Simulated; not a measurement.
# Relaxation around an H interstitial in CdP₂

An H interstitial in CdP₂, a crystal with space group Pna2₁: charge state +1, in a supercell of 73 atoms. The atoms were relaxed with PBEsol.

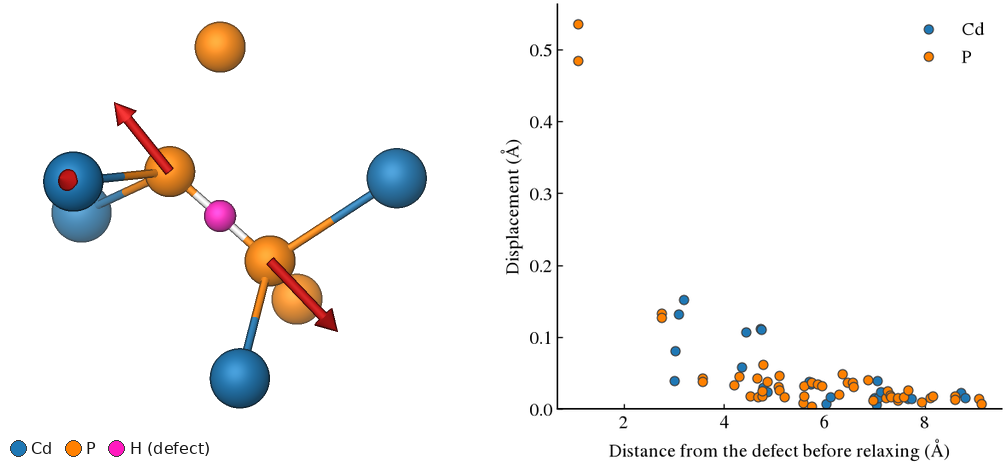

Left: the surroundings of the defect before relaxing, with arrows 3 times as long as the displacements. Right: how far each other atom moves.

The nearest neighbours of the H atom are two P. Their distance from it grows from 1.09 to 1.59 Å on average. The largest displacement of another atom is 0.54 Å; beyond 5.4 Å, half the shortest distance between a defect and its periodic image, no atom moves by more than 0.05 Å.

Measured cost: 5.5 min on 4 threads of Arm Neoverse V1, shared host (relaxation of atoms, PBEsol, Cd24P48H, 73 atoms, charge +1, k-mesh 1×1×1, cutoff 420 eV).
